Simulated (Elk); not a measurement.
# A series of single points on GaGe

System: GaGe (2 atoms in the cell).
Method: Kohn-Sham DFT of a periodic cell, LDA, APW+lo converged, no spin polarisation (Elk 11.2.3 (patched build)).

The 7 runs differ only in the geometry, by an even scaling of the cell at fixed fractional positions. The structure derives from a Materials Project entry.

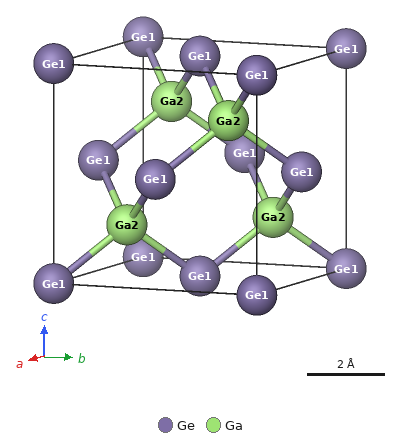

Figure 1. The structure of run 4 (ball-and-stick view of the cell 4 times as large as that of the calculation, set on its symmetry axes, seen slightly off an axis; atoms are numbered from 1 in the order of the input).

### The input (elk.in) of run 4
```
tasks
  0

xctype
  3

rgkmax
  10.0

gmaxvr
  20.0

lmaxapw
  10

lmaxo
  8

nrmtscf
  1.5

nxlo
  2

lorbcnd
  .true.

nempty
  8

epspot
  1e-06

epsengy
  1e-05

maxscl
  120

stype
  3

swidth
  0.001837466

tforce
  .true.

sppath
  './'

avec
  0.00000000000 5.47613151189 5.47613151189
  5.47613151189 0.00000000000 5.47613151189
  5.47613151189 5.47613151189 0.00000000000

atoms
  2
  'Ge.in'
  1
  0.0000000000 0.0000000000 0.0000000000   0.000 0.000 0.000
  'Ga.in'
  1
  0.2500000000 0.2500000000 0.2500000000   0.000 0.000 0.000

ngridk
  8 8 8
```

### Species file Ge.in of run 4
```
 'Ge'                                       : spsymb
 'germanium'                                : spname
  -32.0000                                  : spzn
   132414.6196                              : spmass
  0.353553E-06    2.2200    46.1060    500    : rminsp, rmt, rmaxsp, nrmt
  12                                        : nstsp
   1   0   1   2.00000  T                   : nsp, lsp, ksp, occsp, spcore
   2   0   1   2.00000  T
   2   1   1   2.00000  T
   2   1   2   4.00000  T
   3   0   1   2.00000  T
   3   1   1   2.00000  T
   3   1   2   4.00000  T
   3   2   2   4.00000  F
   3   2   3   6.00000  F
   4   0   1   2.00000  F
   4   1   1   1.00000  F
   4   1   2   1.00000  F
   1                                        : apword
    0.1500   0  F                           : apwe0, apwdm, apwve
   0                                        : nlx
   5                                        : nlorb
   0   2                                    : lorbl, lorbord
    0.1500   0  F                           : lorbe0, lorbdm, lorbve
    0.1500   1  F
   1   2                                    : lorbl, lorbord
    0.1500   0  F                           : lorbe0, lorbdm, lorbve
    0.1500   1  F
   2   2                                    : lorbl, lorbord
    0.1500   0  F                           : lorbe0, lorbdm, lorbve
    0.1500   1  F
   2   2                                    : lorbl, lorbord
    0.1500   0  F                           : lorbe0, lorbdm, lorbve
   -1.0759   0  T
   0   2                                    : lorbl, lorbord
    0.1500   0  F                           : lorbe0, lorbdm, lorbve
   -0.4380   0  T
```

### Species file Ga.in of run 4
```
 'Ga'                                       : spsymb
 'gallium'                                  : spname
  -31.0000                                  : spzn
   127097.2539                              : spmass
  0.359211E-06    2.2200    55.5610    500    : rminsp, rmt, rmaxsp, nrmt
  11                                        : nstsp
   1   0   1   2.00000  T                   : nsp, lsp, ksp, occsp, spcore
   2   0   1   2.00000  T
   2   1   1   2.00000  T
   2   1   2   4.00000  T
   3   0   1   2.00000  T
   3   1   1   2.00000  T
   3   1   2   4.00000  T
   3   2   2   4.00000  F
   3   2   3   6.00000  F
   4   0   1   2.00000  F
   4   1   1   1.00000  F
   1                                        : apword
    0.1500   0  F                           : apwe0, apwdm, apwve
   0                                        : nlx
   4                                        : nlorb
   0   2                                    : lorbl, lorbord
    0.1500   0  F                           : lorbe0, lorbdm, lorbve
    0.1500   1  F
   1   2                                    : lorbl, lorbord
    0.1500   0  F                           : lorbe0, lorbdm, lorbve
    0.1500   1  F
   2   2                                    : lorbl, lorbord
    0.1500   0  F                           : lorbe0, lorbdm, lorbve
    0.1500   1  F
   2   2                                    : lorbl, lorbord
    0.1500   0  F                           : lorbe0, lorbdm, lorbve
   -0.7036   0  T
```

Command:
```bash
OMP_NUM_THREADS=2 elk
```

Run 2 has the same physical settings and fractional positions; its lattice vectors (Å) are:
```
   0.000000    2.858679    2.858679
   2.858679    0.000000    2.858679
   2.858679    2.858679    0.000000
```

### Results, with one run withheld

```csv
run,volume per atom (Å³),"free energy per atom, from the lowest run given (meV)"
1,22.875,0.00
2,23.361,?
3,23.848,13.39
4,24.335,24.50
5,24.821,38.09
6,25.308,53.88
7,25.795,71.54
```

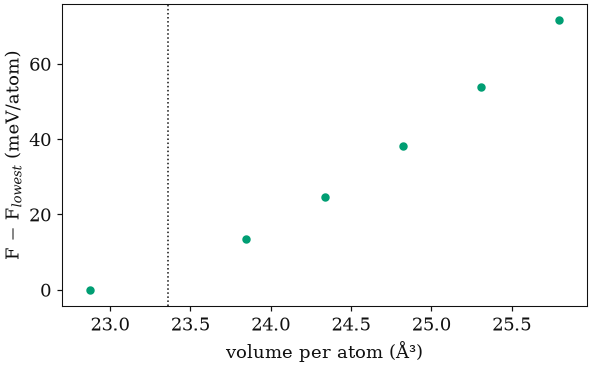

Figure 2. Free energy per atom of the runs given; the dotted line marks run 2.

Fit the runs given and predict run 2.

A cubic polynomial in V^(−2/3) (the Birch–Murnaghan form), fitted to the 6 runs given, misses them by at most 0.01 meV per atom. With x = V^(−2/3) − 0.11866 Å⁻², it reads F = 27.914 − 8302.8 x + 5.6925e+05 x² + 2.494e+06 x³ (meV per atom). At run 2 it gives 5.08 meV per atom, and the run itself gives 5.13. The fit has no minimum inside this range.

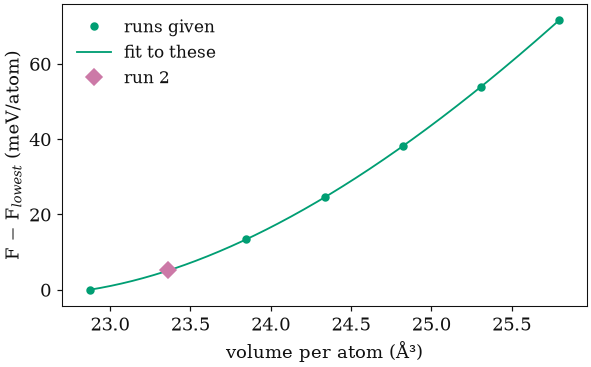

Figure 3. The fit and the withheld run.

### End of the output (run 2)
```
[...]
 core                        :    36.00000000
 valence                     :    27.00000000
 interstitial                :    3.525968031
 muffin-tins (core leakage)
  species : 1 (Ge)
   atom 1                    :    30.11981997     (  0.9502904960E-03)
  species : 2 (Ga)
   atom 1                    :    29.35421200     (  0.1982234542E-02)
 total in muffin-tins        :    59.47403197
 total calculated charge     :    62.99710240
 total charge                :    63.00000000
 error                       :   0.2897601108E-02

┌──────────────────────────────┐
│ Self-consistent loop stopped │
└──────────────────────────────┘

Warning : core states of species 1 leak from the muffin-tin :   0.9502904960E-03

Warning : core states of species 2 leak from the muffin-tin :   0.1982234542E-02

Wrote STATE.OUT

Forces :
 species :    1 (Ge)
  atom :    1
   Hellmann-Feynman          :    -0.00000000    0.00000000    0.00000000
   IBS                       :     0.00000000   -0.00000000   -0.00000000
   total force               :    -0.00000000    0.00000000   -0.00000000
   total magnitude           :     0.00000000
 species :    2 (Ga)
  atom :    1
   Hellmann-Feynman          :    -0.00000000   -0.00000000    0.00000000
   IBS                       :     0.00000000    0.00000000   -0.00000000
   total force               :     0.00000000   -0.00000000    0.00000000
   total magnitude           :     0.00000000
```

Warnings of the run: core states of species 1 leak from the muffin-tin; core states of species 2 leak from the muffin-tin.

Time and hardware: 7 timed runs behind this (LDA equation of state; inputs of 2 atoms) took 1.9 to 3.6 min of wall time each (median 2.1 min), on 2 threads of Intel Xeon Platinum 8375C (Ice Lake). The hosts were shared, so the times are rough.
